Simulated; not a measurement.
# Si: biaxial against axial strain, part 3 of 3

This session takes Si and sets out to strain the cell in the xy plane and along z independently.

DFT r2SCAN, scalar-relativistic, plane waves, PAW.

## 18. At p = 0.000, q = 0.040

Input file input.yaml:

```yaml
crystal:
  lattice:
    - [-2.3713723045, 2.3713723045, 1.3824360055]
    - [2.3713723045, -2.3713723045, 1.3824360055]
    - [2.3713723045, 2.3713723045, -1.3824360055]
  atoms:
    - { symbol: Si, position: [0.25, 0.75, 0.5] }
    - { symbol: Si, position: [0.5, 0.5, 0.0] }
basis:
  ecutwfc: 500
kpoints:
  mp_grid: { grid: [20, 20, 20] }
hamiltonian:
  xc: r2scan
scf:
  occupations: { method: gaussian, width: 0.15 }
output:
  forces: true
  stress: true
  eigenvalues: true
```

The run is started by

```bash
dft run input.yaml --threads 1 --pin off --max-ram 2560MiB --backend cpu --events-out ev --progress --plain --runs-dir out
```

Log (excerpt; [...] marks lines left out):

```text
[...]
SCF converged after 6 iterations
Free energy (F): -1277.269210 eV
[...]
E sigma→0 (E₀):  -1277.265750 eV
Entropy (-TS):   -0.006919 eV (-3.459 meV/atom)
Fermi energy:    9.459350 eV
[...]
--- Forces (eV/Å), atoms counted from 1 ---
  atom   1  Si     0.00000000     0.00000000     0.00000000
  atom   2  Si    -0.00000000    -0.00000000     0.00000000
[...]
--- Stress (GPa, compression-positive) ---
        0.017978      -0.000000       0.000000
       -0.000000       0.017978       0.000000
        0.000000       0.000000      -3.537817
  P = ⅓ Tr σ = -1.1673 GPa (-11.673 kbar)
--- Band table (eV; the first three rows and the last of 641) ---
  k-point 0: bands = ["-4.8746", "7.0703", "7.0703", "8.2077", "11.5863", "16.7842", "18.0131", "18.9228"]
[...]
```

Wall time 42 s (1 thread of Intel Xeon at 2.50GHz (Skylake/Cascade Lake), shared host); peak memory 0.58 GiB.

## 19. p = 0.040, q = -0.080

Changes to input.yaml since step 18:

```diff
@@ -2,5 +2,5 @@
   lattice:
-    - [-2.3713723045, 2.3713723045, 1.3824360055]
-    - [2.3713723045, -2.3713723045, 1.3824360055]
-    - [2.3713723045, 2.3713723045, -1.3824360055]
+    - [-2.4662271967, 2.4662271967, 1.2229241587]
+    - [2.4662271967, -2.4662271967, 1.2229241587]
+    - [2.4662271967, 2.4662271967, -1.2229241587]
   atoms:
```

The run is started by

```bash
dft run input.yaml --threads 1 --pin off --max-ram 2560MiB --backend cpu --events-out ev --progress --plain --runs-dir out
```

Log (excerpt; [...] marks lines left out):

```text
[...]
SCF converged after 6 iterations
Free energy (F): -1277.188304 eV
[...]
E sigma→0 (E₀):  -1277.184026 eV
Entropy (-TS):   -0.008557 eV (-4.279 meV/atom)
Fermi energy:    9.966859 eV
[...]
--- Forces (eV/Å), atoms counted from 1 ---
  atom   1  Si    -0.00000000    -0.00000000     0.00000000
  atom   2  Si     0.00000000     0.00000000     0.00000000
[...]
--- Stress (GPa, compression-positive) ---
       -1.931336      -0.000000       0.000000
       -0.000000      -1.931336      -0.000000
        0.000000       0.000000      14.497031
  P = ⅓ Tr σ = 3.5448 GPa (35.448 kbar)
--- Band table (eV; the first three rows and the last of 641) ---
  k-point 0: bands = ["-4.7416", "6.4214", "6.5942", "6.5942", "11.4605", "17.8068", "18.3722", "18.3722"]
[...]
```

It took 39 s on 1 thread of Intel Xeon at 2.50GHz (Skylake/Cascade Lake), shared host; peak memory 0.57 GiB.

## 20. Point p = 0.040, q = 0.000

Input file input.yaml:

```yaml
crystal:
  lattice:
    - [-2.4662271967, 2.4662271967, 1.3292653899]
    - [2.4662271967, -2.4662271967, 1.3292653899]
    - [2.4662271967, 2.4662271967, -1.3292653899]
  atoms:
    - { symbol: Si, position: [0.25, 0.75, 0.5] }
    - { symbol: Si, position: [0.5, 0.5, 0.0] }
basis:
  ecutwfc: 500
kpoints:
  mp_grid: { grid: [20, 20, 20] }
hamiltonian:
  xc: r2scan
scf:
  occupations: { method: gaussian, width: 0.15 }
output:
  forces: true
  stress: true
  eigenvalues: true
  write_density: true
  write_potential: true
  elf: true
  volumetric_format: npy
```

The run is started by

```bash
dft run input.yaml --threads 1 --pin off --max-ram 2560MiB --backend cpu --events-out ev --progress --plain --runs-dir out
```

Log (excerpt; [...] marks lines left out):

```text
[...]
SCF converged after 6 iterations
Free energy (F): -1277.242785 eV
[...]
E sigma→0 (E₀):  -1277.238776 eV
Entropy (-TS):   -0.008017 eV (-4.009 meV/atom)
Fermi energy:    8.927511 eV
[...]
--- Forces (eV/Å), atoms counted from 1 ---
  atom   1  Si    -0.00000000    -0.00000000     0.00000000
  atom   2  Si     0.00000000    -0.00000000     0.00000000
[...]
--- Stress (GPa, compression-positive) ---
       -6.754764       0.000000      -0.000000
        0.000000      -6.754764      -0.000000
       -0.000000       0.000000      -4.275643
  P = ⅓ Tr σ = -5.9284 GPa (-59.284 kbar)
--- Band table (eV; the first three rows and the last of 641) ---
  k-point 0: bands = ["-5.0310", "6.2244", "6.2244", "6.3532", "11.0068", "16.7852", "17.6352", "17.6352"]
[...]
```

Run time: 56 s. Hardware: 1 thread of Intel Xeon at 2.50GHz (Skylake/Cascade Lake), shared host; peak memory 0.63 GiB.

Axes a, b and c in the maps are those of this run's conventional cell (a, b, c = 4.932, 4.932, 2.659 Å).

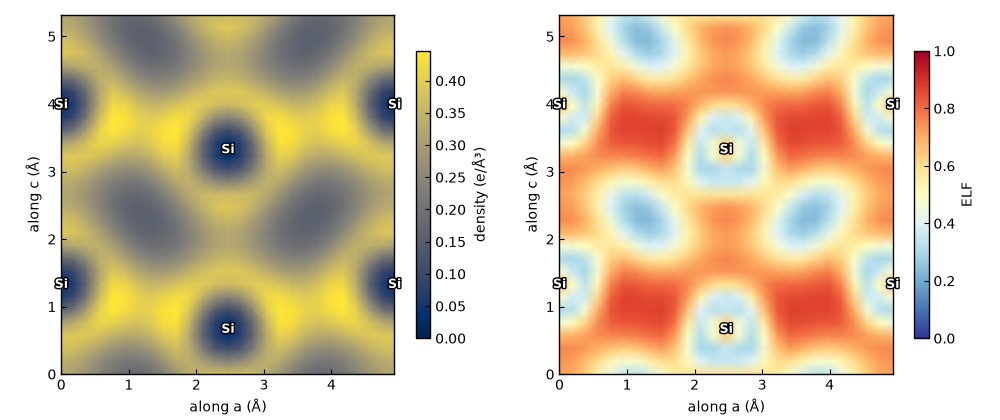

Density (left) and ELF (right) in a lattice plane of the grid's cell (edges 4.93 and 2.66 Å, at 0.000 of the third edge), which holds Si. Only atoms in the plane are labelled. Both are smooth fields of the valence electrons: close to the nuclei they are not physical.

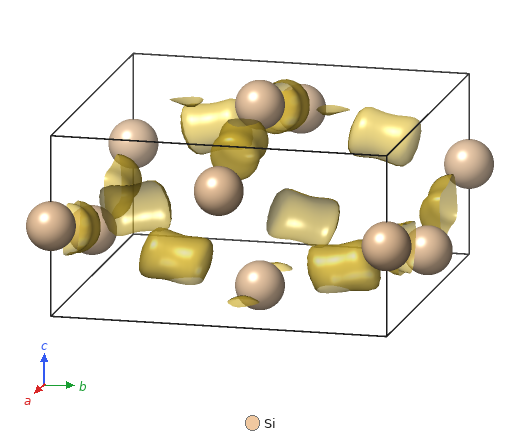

Surface of ELF = 0.81, drawn in one cell.

Outside the cores ELF peaks at 0.87 on the Si–Si line, 1.0 Å from Si.

## 21. p = 0.040, q = 0.080

Input file input.yaml:

```yaml
crystal:
  lattice:
    - [-2.4662271967, 2.4662271967, 1.4356066211]
    - [2.4662271967, -2.4662271967, 1.4356066211]
    - [2.4662271967, 2.4662271967, -1.4356066211]
  atoms:
    - { symbol: Si, position: [0.25, 0.75, 0.5] }
    - { symbol: Si, position: [0.5, 0.5, 0.0] }
basis:
  ecutwfc: 500
kpoints:
  mp_grid: { grid: [20, 20, 20] }
hamiltonian:
  xc: r2scan
scf:
  occupations: { method: gaussian, width: 0.15 }
output:
  forces: true
  stress: true
  eigenvalues: true
```

The run is started by

```bash
dft run input.yaml --threads 1 --pin off --max-ram 2560MiB --backend cpu --events-out ev --progress --plain --runs-dir out
```

Log (excerpt; [...] marks lines left out):

```text
Warning: RAYON_NUM_THREADS=1 ignored (pool sized by the plan → 1); use --threads N
[...]
Pseudopotentials: kind: paw
Pseudopotential: Si, paw, valence charge 4, recommended cutoff 500 eV (meta_gga), Si.paw
Functional definition: r2SCAN
[...]
Crystal: 2 atoms, lattice volume = 34.927 Å³
Basis set: ecut = 500 eV, 885 PW (Γ), exchange–correlation on 120×120×120 points (64 copies of the dense FFT grid, shifted against one another)
[...]
--- Forces (eV/Å), atoms counted from 1 ---
  atom   1  Si     0.00000000     0.00000000     0.00000000
  atom   2  Si     0.00000000     0.00000000     0.00000000
[...]
--- Stress (GPa, compression-positive) ---
      -10.549932       0.000000      -0.000000
        0.000000     -10.549932      -0.000000
        0.000000      -0.000000     -10.539805
  P = ⅓ Tr σ = -10.5466 GPa (-105.466 kbar)
--- Band table (eV; the first three rows and the last of 641) ---
  k-point 0: bands = ["-5.3116", "5.8405", "5.8405", "6.2179", "10.5968", "14.7593", "15.5943", "16.5100"]
[...]
```

Wall time 49 s (1 thread of Intel Xeon at 2.50GHz (Skylake/Cascade Lake), shared host); peak memory 0.64 GiB.

## 22. Point p = 0.080, q = -0.040

Changes to input.yaml since step 21:

```diff
@@ -2,5 +2,5 @@
   lattice:
-    - [-2.4662271967, 2.4662271967, 1.4356066211]
-    - [2.4662271967, -2.4662271967, 1.4356066211]
-    - [2.4662271967, 2.4662271967, -1.4356066211]
+    - [-2.5610820889, 2.5610820889, 1.2760947743]
+    - [2.5610820889, -2.5610820889, 1.2760947743]
+    - [2.5610820889, 2.5610820889, -1.2760947743]
   atoms:
```

The run is started by

```bash
dft run input.yaml --threads 1 --pin off --max-ram 2560MiB --backend cpu --events-out ev --progress --plain --runs-dir out
```

Log (excerpt; [...] marks lines left out):

```text
Warning: RAYON_NUM_THREADS=1 ignored (pool sized by the plan → 1); use --threads N
[...]
Pseudopotentials: kind: paw
Pseudopotential: Si, paw, valence charge 4, recommended cutoff 500 eV (meta_gga), Si.paw
Functional definition: r2SCAN
[...]
Crystal: 2 atoms, lattice volume = 33.480 Å³
Basis set: ecut = 500 eV, 837 PW (Γ), exchange–correlation on 120×120×120 points (64 copies of the dense FFT grid, shifted against one another)
[...]
--- Forces (eV/Å), atoms counted from 1 ---
  atom   1  Si     0.00000000     0.00000000     0.00000000
  atom   2  Si     0.00000000     0.00000000     0.00000000
[...]
--- Stress (GPa, compression-positive) ---
      -11.304968       0.000000       0.000000
        0.000000     -11.304968      -0.000000
       -0.000000      -0.000000      -1.321022
  P = ⅓ Tr σ = -7.9770 GPa (-79.770 kbar)
--- Band table (eV; the first three rows and the last of 641) ---
  k-point 0: bands = ["-5.2005", "4.6521", "5.4622", "5.4622", "10.4913", "16.0446", "16.0446", "16.2065"]
[...]
```

It took 59 s on 1 thread of Intel Xeon at 2.50GHz (Skylake/Cascade Lake), shared host; peak memory 0.65 GiB.

## 23. Point p = 0.080, q = 0.040

Changes to input.yaml since step 22:

```diff
@@ -2,5 +2,5 @@
   lattice:
-    - [-2.5610820889, 2.5610820889, 1.2760947743]
-    - [2.5610820889, -2.5610820889, 1.2760947743]
-    - [2.5610820889, 2.5610820889, -1.2760947743]
+    - [-2.5610820889, 2.5610820889, 1.3824360055]
+    - [2.5610820889, -2.5610820889, 1.3824360055]
+    - [2.5610820889, 2.5610820889, -1.3824360055]
   atoms:
```

The run is started by

```bash
dft run input.yaml --threads 1 --pin off --max-ram 2560MiB --backend cpu --events-out ev --progress --plain --runs-dir out
```

Log (excerpt; [...] marks lines left out):

```text
[...]
SCF converged after 6 iterations
Free energy (F): -1276.998452 eV
[...]
E sigma→0 (E₀):  -1276.993906 eV
Entropy (-TS):   -0.009092 eV (-4.546 meV/atom)
Fermi energy:    7.536755 eV
[...]
--- Forces (eV/Å), atoms counted from 1 ---
  atom   1  Si    -0.00000000     0.00000000     0.00000000
  atom   2  Si    -0.00000000     0.00000000     0.00000000
[...]
--- Stress (GPa, compression-positive) ---
      -13.903282       0.000000       0.000000
        0.000000     -13.903282       0.000000
        0.000000       0.000000     -11.479355
  P = ⅓ Tr σ = -13.0953 GPa (-130.953 kbar)
--- Band table (eV; the first three rows and the last of 641) ---
  k-point 0: bands = ["-5.4472", "4.5844", "5.1275", "5.1275", "10.0769", "14.9920", "15.3561", "15.3561"]
[...]
```

Wall time 52 s (1 thread of Intel Xeon at 2.50GHz (Skylake/Cascade Lake), shared host); peak memory 0.65 GiB.

## 24. All points together

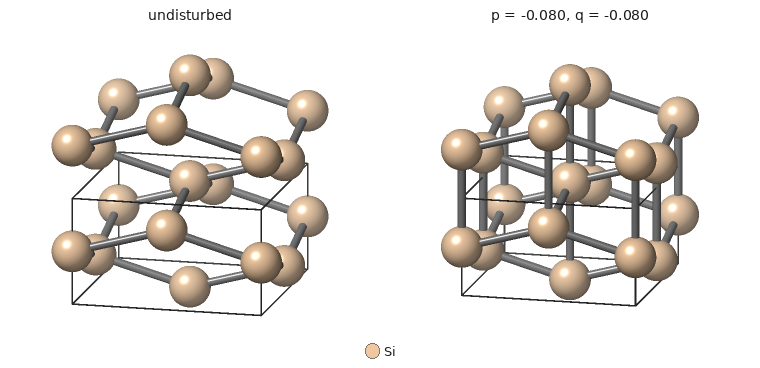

The undisturbed cell and the costliest point of the scan, at one scale, with neighbouring cells.

Energy above the undisturbed cell in meV/atom; points alike by symmetry are filled in, and a dash was not computed:

```csv
p \ q,-0.080,-0.040,0.000,0.040,0.080
-0.080,482.0,366.3,291.2,245.7,215.2
-0.040,205.1,–,76.1,–,52.0
0.000,72.4,18.9,0.0,4.9,23.4
0.040,45.3,–,18.1,–,81.4
0.080,88.1,74.5,96.1,140.3,193.6
```

Pressure in GPa:

```csv
p \ q,-0.080,-0.040,0.000,0.040,0.080
-0.080,54.0,43.8,36.0,29.9,24.8
-0.040,30.3,–,15.7,–,7.3
0.000,14.2,7.5,2.5,-1.2,-3.9
0.040,3.5,–,-5.9,–,-10.5
0.080,-3.3,-8.0,-11.1,-13.1,-14.4
```

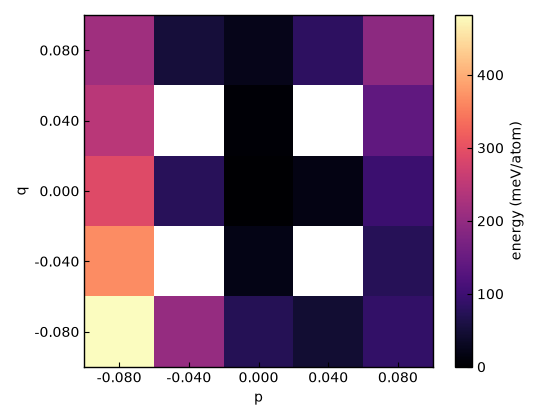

The energy map; blank cells were not computed.

## 25. Outcome

The summary covers parts 1 to 3.

| quantity | value |
| --- | --- |
| highest point | 482.0 meV/atom at (p, q) = (-0.080, -0.080) |
| lowest point away from the origin | 4.9 meV/atom at (0.000, 0.040) |

In words: The undisturbed cell is the lowest computed point. At |p| = |q| = 0.080, points where p and q have the same sign cost 337.8 meV/atom on average, those of opposite sign 151.6: stretching in the plane is cheaper with a contraction along z.
